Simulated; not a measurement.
System: CsO (Immm), space group Immm.

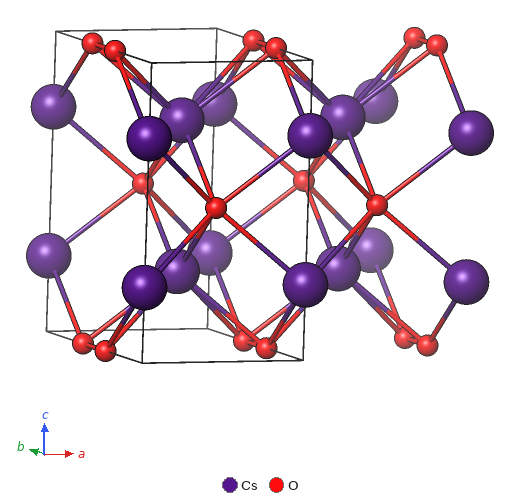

The structure (caesium purple, oxygen red). 2×1×1 conventional cells are drawn. Some periodic images of atoms are drawn too.

The structure is orthorhombic, space group Immm (No. 71). Conventional cell: a = 4.186 Å, b = 6.206 Å, c = 7.298 Å, α = 90.00°, β = 90.00°, γ = 90.00°. Nearest to Cs lie 6 O at 2.86 to 3.00 Å. O has 1 O at 1.46 Å and 6 Cs at 2.86 to 3.00 Å nearest. Farther neighbours and most contacts between anions are not listed.

```xyz
4
Lattice="-2.0928 3.1031 3.6488 2.0928 -3.1031 3.6488 2.0928 3.1031 -3.6488" Properties=species:S:1:pos:R:3 pbc="T T T"
Cs    0.0000    0.0000    5.4600
Cs    0.0000    0.0000    1.8376
O     0.0000    3.8336    0.0000
O     0.0000    2.3725    0.0000
```

Level of theory: DFT LDA, scalar-relativistic, plane waves, PAW. Run with cutoff 420 eV, 8×8×8 k-mesh, fixed occupations. Spin-orbit coupling is left out, which can matter for the heavy elements here.

Question: Predict the high-frequency dielectric tensor.

The orthorhombic system has no axis of order above two, so three different principal values are allowed. The principal values of the high-frequency dielectric tensor are 3.38, 3.42 and 3.52.

High-frequency dielectric tensor:

```
3.38 0.00 0.00
0.00 3.52 0.00
0.00 0.00 3.42
```

The run (DFPT phonons and Raman tensors, LDA, CsO, 4 atoms, k-mesh 8×8×8, cutoff 420 eV) took 14 min on 4 threads of Arm Neoverse N1, shared host.

[Logs are printed without paths, hosts, clocks, repeated set-up lines and the standing remarks that a program may print on its own settings, such as how far it seeks lower states.]

[Hosts, paths, dates, database ids (printed as entryN), source tags and the programs' standing remarks are cut or masked in the printed files.]
